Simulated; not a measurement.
**SeBr− (triplet): correlated methods under varied settings**

Aim: run SeBr− (triplet) at one geometry under a spread of methods and options, and see what each costs and gives.

Computed with an electronic-structure code, Gaussian basis. Level: the settings change from run to run.

8 further runs of the same task are left out: 2 that didn't finish, 6 set aside as unsound or not needed. Runs told in other sessions of the task aren't counted.

## 1. The geometry

The geometry is a PBE0/def2-TZVPD stationary point (not a proven minimum) of the parent state, kept for this charge and spin. No spin-orbit coupling is included. The filled d shell of Se, Br may be among the frozen orbitals whatever the setting's name suggests.

2 atoms, charge -1, spin multiplicity 3.

Atoms are counted from 1 here; the program's logs count them from 0.

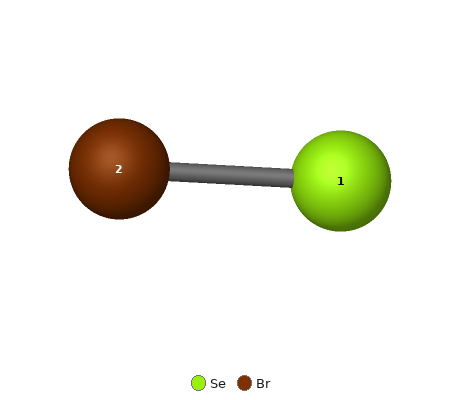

The geometry (selenium green, bromine brown); atoms are numbered from 1 in the order of the file.

## 2. BCCD(T)/aug-cc-pVDZ

The input, in.yaml:

```yaml
crystal:
  periodic: [false, false, false]
  atoms:
    - {symbol: Se, position_ang: [0.000000, 0.000000, 0.000000]}
    - {symbol: Br, position_ang: [0.000000, 0.000000, 2.381000]}
basis:
  gaussian: {orbitals: aug-cc-pVDZ}
total_charge: -1
magnetization: {spin_polarized: false, initial_magnetization: 2}
hamiltonian: {xc: {name: PBE}}
correlation: {method: bccd_t, electrons: outside_noble_gas}
scf: {lower_state_search: light}
```

Run with:

```bash
$ dft run in.yaml --threads 1 --pin off --events-out ev --progress --plain --max-ram 2393MiB
```

The log of the run, shortened:

```text
Functional definition: PBE
  name "PBE"
  cite "Perdew, Burke & Ernzerhof, Phys. Rev. Lett. 77, 3865 (1996) doi:10.1103/PhysRevLett.77.3865"
  parent pbe
[...]
802 factors; integrals over basis functions are off by at most 7.9e-4 eV
[...]
mean field -135374.93025076 eV, -4974.9369262919 hartree, gradient 1.5e-6 eV, S^2 2.000000; 3 other end points of the search recorded, 0 dependent functions left out
28 core orbitals not correlated: weight in the atoms' cores, before any rotation towards them, 1.000 or more for the frozen orbitals, at most 0.000 for the correlated occupied ones
reference -135300.11212210 eV, -4972.1874107772 hartree; 8, 6 occupied and 36, 38 virtual orbitals, 802 factors
second order -6.75964655 eV of doubles, -0.35349475 eV of singles
cycle   1  -7.27918155 eV  change   -1.7e-1 eV  update   7.5e-2
[...]
cycle  11  -7.47081338 eV  change   -1.1e-5 eV  update   1.7e-5
perturbative correction -0.22952903 eV, -0.0084350362 hartree
Total energy: -135307.81246451 eV, -4972.4703931414 hartree
```

It took 12 s on 1 thread of Arm Neoverse V1, shared host.

From the report: correlation -7.7003 eV; largest double amplitude 0.03.

## 3. MP2 on ROHF/aug-cc-pVDZ

Changes to in.yaml since step 2:

```diff
@@ -9,4 +9,2 @@
 magnetization: {spin_polarized: false, initial_magnetization: 2}
-hamiltonian: {xc: {name: PBE}}
-correlation: {method: bccd_t, electrons: outside_noble_gas}
-scf: {lower_state_search: light}
+correlation: {method: mp2, electrons: outside_noble_gas}
```

Launched as before.

The log of the run, shortened:

```text
Functional definition: HF
  name "HF"
  cite "Fock, Z. Phys. 61, 126 (1930) doi:10.1007/BF01340294"
  parent pbe
[...]
802 factors; integrals over basis functions are off by at most 7.9e-4 eV
[...]
mean field -135300.91348853 eV, -4972.2168604503 hartree, gradient 2.4e-6 eV, S^2 2.000000; 2 other end points of the search recorded, 0 dependent functions left out
[...]
28 core orbitals not correlated: weight in the atoms' cores, before any rotation towards them, 1.000 or more for the frozen orbitals, at most 0.000 for the correlated occupied ones
reference -135300.91348853 eV, -4972.2168604503 hartree; 8, 6 occupied and 36, 38 virtual orbitals, 802 factors
second order -6.37582776 eV of doubles, -0.09924166 eV of singles
Total energy: -135307.38855795 eV, -4972.4548148625 hartree
```

It took 5.5 s on 1 thread of Arm Neoverse V1, shared host.

## 4. CCSD(T) on ROHF/aug-cc-pVDZ

Changes to in.yaml since step 3:

```diff
@@ -9,2 +9,3 @@
 magnetization: {spin_polarized: false, initial_magnetization: 2}
-correlation: {method: mp2, electrons: outside_noble_gas}
+correlation: {method: ccsd_t, electrons: outside_noble_gas}
+accuracy: high
```

Launched as before.

The log of the run, shortened:

```text
Functional definition: HF
  name "HF"
  cite "Fock, Z. Phys. 61, 126 (1930) doi:10.1007/BF01340294"
  parent pbe
[...]
1284 factors; integrals over basis functions are off by at most 4.6e-9 eV
[...]
mean field -135300.91354423 eV, -4972.2168624975 hartree, gradient 2.6e-8 eV, S^2 2.000000; 4 other end points of the search recorded, 0 dependent functions left out
determinant -135300.91354423 eV, -4972.2168624975 hartree, with singles and doubles -135307.97362797 eV, -4972.4763157892 hartree
determinant -135298.31004009 eV, -4972.1211854849 hartree, with singles and doubles -135305.53440957 eV, -4972.3866761665 hartree
determinant -135297.69916989 eV, -4972.0987364192 hartree, with singles and doubles -135304.84165575 eV, -4972.3612179333 hartree
28 core orbitals not correlated: weight in the atoms' cores, before any rotation towards them, 1.000 or more for the frozen orbitals, at most 0.000 for the correlated occupied ones
reference -135300.91354423 eV, -4972.2168624975 hartree; 8, 6 occupied and 36, 38 virtual orbitals, 1284 factors
second order -6.37582397 eV of doubles, -0.09924207 eV of singles
cycle   1  -7.06071208 eV  change   -6.3e-4 eV  update   1.3e-3
[...]
cycle  18  -7.06150152 eV  change  -5.7e-10 eV  update   1.2e-9
perturbative correction -0.22009278 eV, -0.0080882605 hartree
Total energy: -135308.19513854 eV, -4972.4844561525 hartree
```

Run time: 23 s. Hardware: 1 thread of Arm Neoverse V1, shared host; peak memory 0.26 GiB.

From the report: correlation -7.2816 eV; T1 0.025; largest double amplitude 0.03.

## 5. CCSD(T) on UHF/STO-3G

The input, in.yaml:

```yaml
crystal:
  periodic: [false, false, false]
  atoms:
    - {symbol: Se, position_ang: [0.000000, 0.000000, 0.000000]}
    - {symbol: Br, position_ang: [0.000000, 0.000000, 2.381000]}
basis:
  gaussian: {orbitals: STO-3G, point_charges: [{charge: 1.00, position_ang: [4.368, -0.240, -0.148]}]}
total_charge: -1
magnetization: {spin_polarized: true, initial_magnetization: 2}
correlation: {method: ccsd_t, electrons: outside_noble_gas}
accuracy: high
```

The command is unchanged.

The log of the run, shortened:

```text
Functional definition: HF
  name "HF"
  cite "Fock, Z. Phys. 61, 126 (1930) doi:10.1007/BF01340294"
  parent pbe
[...]
435 factors; integrals over basis functions are off by at most 1.5e-8 eV
[...]
mean field -133829.98518138 eV, -4918.1612421937 hartree, gradient 1.3e-8 eV, S^2 2.000000; 6 other end points of the search recorded, 0 dependent functions left out
determinant -133829.98518138 eV, -4918.1612421937 hartree, with singles and doubles -133830.05011079 eV, -4918.1636283055 hartree
determinant -133829.87089488 eV, -4918.1570422424 hartree, with singles and doubles -133829.93742028 eV, -4918.1594870055 hartree
determinant -133829.98518138 eV, -4918.1612421937 hartree, with singles and doubles -133830.05011223 eV, -4918.1636283582 hartree
determinant -133829.87089488 eV, -4918.1570422424 hartree, with singles and doubles -133829.93742024 eV, -4918.1594870041 hartree
28 core orbitals not correlated: weight in the atoms' cores, before any rotation towards them, 1.000 or more for the frozen orbitals, at most 0.000 for the correlated occupied ones
reference -133829.98518138 eV, -4918.1612421937 hartree; 8, 6 occupied and 0, 2 virtual orbitals, 435 factors
second order -0.03148536 eV of doubles, -0.00000000 eV of singles
cycle   1  -0.06493111 eV  change   -2.6e-7 eV  update   1.2e-6
[...]
cycle   9  -0.06493122 eV  change   6.3e-10 eV  update  7.4e-10
perturbative correction 0.00000000 eV, 0.0000000000 hartree
Total energy: -133830.05011260 eV, -4918.1636283720 hartree
```

It took 1.5 s on 1 thread of Arm Neoverse V1, shared host.

From the report: ⟨S²⟩ of the determinant 2.000 (pure triplet: 2.00); correlation -0.0649 eV; T1 0.009; largest double amplitude 0.07.

## 6. CASSCF(4,4)/cc-pVDZ

The input, in.yaml:

```yaml
crystal:
  periodic: [false, false, false]
  atoms:
    - {symbol: Se, position_ang: [0.000000, 0.000000, 0.000000]}
    - {symbol: Br, position_ang: [0.000000, 0.000000, 2.381000]}
basis:
  gaussian: {orbitals: cc-pVDZ}
total_charge: -1
magnetization: {spin_polarized: false, initial_magnetization: 2}
correlation: {active_space: {window: {electrons: 4, orbitals: 4}}}
output: {forces: true}
```

The command is unchanged.

The log of the run, shortened:

```text
Functional definition: HF
  name "HF"
  cite "Fock, Z. Phys. 61, 126 (1930) doi:10.1007/BF01340294"
  parent pbe
[...]
646 factors; integrals over basis functions are off by at most 1.2e-3 eV
[...]
mean field -135300.33376887 eV, -4972.1955561460 hartree, gradient 4.1e-6 eV, S^2 2.000000; 2 other end points of the search recorded, 0 dependent functions left out
reference -135300.33376887 eV, -4972.1955561460 hartree; 36, 34 occupied and 18, 20 virtual orbitals, 646 factors
state -135300.53660858 eV, -4972.2030103678 hartree
[...]
Total energy: -135300.53660858 eV, -4972.2030103678 hartree
Atom 0 at     0.000000     0.000000     0.000000 Å, force     0.000000     0.000000    -5.444119 eV/Å
Atom 1 at     0.000000     0.000000     2.381000 Å, force    -0.000000     0.000000     5.444119 eV/Å
Dipole moment:     0.000000    -0.000000    -0.072284 e Å
```

It took 7.5 s on 1 thread of Arm Neoverse V1, shared host.

From the report: 36 determinants; active occupations 1.99, 1.00, 1.00, 0.01.

## 7. CISDTQ/STO-3G

The input, in.yaml:

```yaml
crystal:
  periodic: [false, false, false]
  atoms:
    - {symbol: Se, position_ang: [0.000000, 0.000000, 0.000000]}
    - {symbol: Br, position_ang: [0.000000, 0.000000, 2.381000]}
basis:
  gaussian: {orbitals: STO-3G, fitting: {mean_field: def2-universal-jkfit}}
total_charge: -1
magnetization: {spin_polarized: false, initial_magnetization: 2}
correlation: {active_space: {ras: {orbitals: [6, 2, 0], electrons: 14, max_holes: 4, max_particles: 4}, fixed_orbitals: true}}
output: {forces: true}
```

The command is unchanged.

The log of the run, shortened:

```text
Functional definition: HF
  name "HF"
  cite "Fock, Z. Phys. 61, 126 (1930) doi:10.1007/BF01340294"
  parent pbe
[...]
532 factors; integrals over basis functions are off by at most 1.8e-2 eV
[...]
mean field -133826.89204246 eV, -4918.0475714351 hartree, gradient 2.0e-6 eV, S^2 2.000000; 3 other end points of the search recorded, 0 dependent functions left out
reference -133826.89204246 eV, -4918.0475714351 hartree; 36, 34 occupied and 0, 2 virtual orbitals, 532 factors
state -133826.94830881 eV, -4918.0496391854 hartree
[...]
Total energy: -133826.94830881 eV, -4918.0496391854 hartree
Atom 0 at     0.000000     0.000000     0.000000 Å, force    -0.000000    -0.000000    -6.677316 eV/Å
Atom 1 at     0.000000     0.000000     2.381000 Å, force     0.000000     0.000000     6.677316 eV/Å
Dipole moment:    -0.000000     0.000000    -0.024273 e Å
```

Run time: 1.4 s. Hardware: 1 thread of Arm Neoverse V1, shared host.

From the report: 16 determinants.

## 8. HF (UHF)/cc-pVDZ

The input, in.yaml:

```yaml
crystal:
  periodic: [false, false, false]
  atoms:
    - {symbol: Se, position_ang: [0.000000, 0.000000, 0.000000]}
    - {symbol: Br, position_ang: [0.000000, 0.000000, 2.381000]}
basis:
  gaussian: {orbitals: cc-pVDZ}
total_charge: -1
magnetization: {spin_polarized: true, initial_magnetization: 2}
hamiltonian: {xc: hf}
accuracy: high
scf: {lower_state_search: off}
output: {orbitals: {seedname: orbitals}}
```

The command is unchanged.

The log of the run:

```text
Functional definition: HF
  name "HF"
  cite "Fock, Z. Phys. 61, 126 (1930) doi:10.1007/BF01340294"
  parent pbe
  exchange = exact_x
  correlation = 0
these checks for a lower state are left out or cut short: stability, starts, cluster_reference, orbital_swaps, neighbouring_geometries, increment
984 factors; integrals over basis functions are off by at most 4.6e-9 eV
mean field evaluation 1: about -135299.2142 eV, gradient 1.0e1 eV
mean field evaluation 2: about -135299.4033 eV, gradient 1.0e1 eV
mean field evaluation 4: about -135300.4003 eV, gradient 1.6e0 eV
mean field evaluation 8: about -135300.4802 eV, gradient 2.3e-1 eV
mean field evaluation 16: about -135300.4822 eV, gradient 1.2e-8 eV
mean field -135300.48216916 eV, -4972.2010097561 hartree, gradient 1.7e-8 eV, S^2 2.011578; 0 other end points of the search recorded, 0 dependent functions left out
reference -135300.48216916 eV, -4972.2010097561 hartree; 36, 34 occupied and 18, 20 virtual orbitals, 984 factors
Total energy: -135300.48216916 eV, -4972.2010097561 hartree
Checks for a lower state left out: stability, starts, cluster_reference, orbital_swaps, neighbouring_geometries, increment
```

Run time: 2.3 s. Hardware: 1 thread of Arm Neoverse V1, shared host.

From the report: ⟨S²⟩ of the determinant 2.012 (pure triplet: 2.00).

## 9. CCSDT on UHF/6-31G

The input, in.yaml:

```yaml
crystal:
  periodic: [false, false, false]
  atoms:
    - {symbol: Se, position_ang: [0.000000, 0.000000, 0.000000]}
    - {symbol: Br, position_ang: [0.000000, 0.000000, 2.381000]}
basis:
  gaussian: {orbitals: 6-31G}
total_charge: -1
magnetization: {spin_polarized: true, initial_magnetization: 2}
correlation: {method: ccsdt, electrons: outside_noble_gas}
scf: {lower_state_search: full}
```

Launched as before.

The log of the run, shortened:

```text
Functional definition: HF
  name "HF"
  cite "Fock, Z. Phys. 61, 126 (1930) doi:10.1007/BF01340294"
  parent pbe
[...]
858 factors; integrals over basis functions are off by at most 4.1e-8 eV
[...]
mean field -135282.76657951 eV, -4971.5499738443 hartree, gradient 3.5e-6 eV, S^2 2.006008; 10 other end points of the search recorded, 0 dependent functions left out
determinant -135282.76657951 eV, -4971.5499738443 hartree, with singles and doubles -135284.91517669 eV, -4971.6289333344 hartree
determinant -135279.97057622 eV, -4971.4472226185 hartree, with singles and doubles -135282.13971838 eV, -4971.5269371228 hartree
determinant -135279.27653726 eV, -4971.4217171574 hartree, with singles and doubles -135281.23619027 eV, -4971.4937330773 hartree
28 core orbitals not correlated: weight in the atoms' cores, before any rotation towards them, 1.000 or more for the frozen orbitals, at most 0.000 for the correlated occupied ones
reference -135282.76657951 eV, -4971.5499738443 hartree; 8, 6 occupied and 22, 24 virtual orbitals, 858 factors
second order -1.83559570 eV of doubles, -0.00000000 eV of singles
cycle   1  -2.07678577 eV  change   -2.4e-1 eV  update   5.0e-2
[...]
cycle  13  -2.22631559 eV  change   -2.5e-7 eV  update   5.8e-7
Total energy: -135284.99289509 eV, -4971.6317894330 hartree
```

It took 16 s on 1 thread of Arm Neoverse V1, shared host.

From the report: ⟨S²⟩ of the determinant 2.006 (pure triplet: 2.00); correlation -2.2263 eV; T1 0.015; largest double amplitude 0.06.

## 10. BCCD(T) on UHF/aug-cc-pVDZ

The input, in.yaml:

```yaml
crystal:
  periodic: [false, false, false]
  atoms:
    - {symbol: Se, position_ang: [0.000000, 0.000000, 0.000000]}
    - {symbol: Br, position_ang: [0.000000, 0.000000, 2.381000]}
basis:
  gaussian: {orbitals: aug-cc-pVDZ}
total_charge: -1
magnetization: {spin_polarized: true, initial_magnetization: 2}
correlation: {method: bccd_t, electrons: outside_noble_gas}
accuracy: high
```

Launched as before.

The log of the run, shortened:

```text
Functional definition: HF
  name "HF"
  cite "Fock, Z. Phys. 61, 126 (1930) doi:10.1007/BF01340294"
  parent pbe
[...]
1284 factors; integrals over basis functions are off by at most 4.6e-9 eV
[...]
mean field -135301.07462485 eV, -4972.2227821011 hartree, gradient 1.8e-8 eV, S^2 2.016995; 4 other end points of the search recorded, 0 dependent functions left out
determinant -135301.07462485 eV, -4972.2227821011 hartree, with singles and doubles -135307.98243493 eV, -4972.4766394391 hartree
determinant -135298.46278046 eV, -4972.1267985900 hartree, with singles and doubles -135305.54403297 eV, -4972.3870298198 hartree
determinant -135297.81482035 eV, -4972.1029864953 hartree, with singles and doubles -135304.84645417 eV, -4972.3613942719 hartree
28 core orbitals not correlated: weight in the atoms' cores, before any rotation towards them, 1.000 or more for the frozen orbitals, at most 0.000 for the correlated occupied ones
reference -135301.07462485 eV, -4972.2227821011 hartree; 8, 6 occupied and 36, 38 virtual orbitals, 1284 factors
second order -6.26893049 eV of doubles, -0.00000000 eV of singles
cycle   1  -6.89448052 eV  change    1.3e-2 eV  update   9.6e-3
[...]
cycle  21  -6.89459395 eV  change   6.7e-11 eV  update  9.6e-10
perturbative correction -0.23079915 eV, -0.0084817124 hartree
Total energy: -135308.20001796 eV, -4972.4846354681 hartree
```

It took 23 s on 1 thread of Arm Neoverse V1, shared host; peak memory 0.3 GiB.

From the report: ⟨S²⟩ of the determinant 2.017 (pure triplet: 2.00); correlation -7.1254 eV; largest double amplitude 0.03.

## 11. The runs in one table

Where basis and cores are those of an earlier UCCSDT(Q)/aug-cc-pVDZ run (-135308.2403 eV), and the records show the same count of frozen orbitals and kind of state, the miss against it is given; a blank cell means that this couldn't be shown.

| level | correlated | functions | energy (eV) | from UCCSDT(Q) (meV) | time |
| --- | --- | --- | --- | --- | --- |
| BCCD(T)/aug-cc-pVDZ (on PBE orbitals) | outside noble gas | 72 | -135307.8125 | 427.9 | 12 s |
| MP2 on ROHF/aug-cc-pVDZ | outside noble gas | 72 | -135307.3886 | 851.8 | 5.5 s |
| CCSD(T) on ROHF/aug-cc-pVDZ | outside noble gas | 72 | -135308.1951 | 45.2 | 23 s |
| CCSD(T) on UHF/STO-3G (beside a point charge) | outside noble gas | 36 | -133830.0501 |  | 1.5 s |
| CASSCF(4,4)/cc-pVDZ |  | 54 | -135300.5366 |  | 7.5 s |
| CISDTQ/STO-3G | outside noble gas | 36 | -133826.9483 |  | 1.4 s |
| HF (UHF)/cc-pVDZ |  | 54 | -135300.4822 |  | 2.3 s |
| CCSDT on UHF/6-31G | outside noble gas | 58 | -135284.9929 |  | 16 s |
| BCCD(T) on UHF/aug-cc-pVDZ | outside noble gas | 72 | -135308.2000 | 40.3 | 23 s |

## 12. Results

```
quantity                             value
    runs                                 9
quickest              CISDTQ/STO-3G, 1.4 s
 slowest  BCCD(T) on UHF/aug-cc-pVDZ, 23 s
```

In words: Total energies in different bases, with other cores or another treatment of relativity can't be set against each other. «valence» and «outside noble gas» are the program's key words; the logs give how many orbitals each freezes, and for Ga to Kr the 3d shell needn't follow the word's plain sense. BCCD(T) on UHF/aug-cc-pVDZ took 17 times as long as CISDTQ/STO-3G; the jobs differ in more than the method. Among the correlated runs with a miss given, it spans +40 to +852 meV. Cores frozen from Kohn-Sham orbitals shift the total energy.
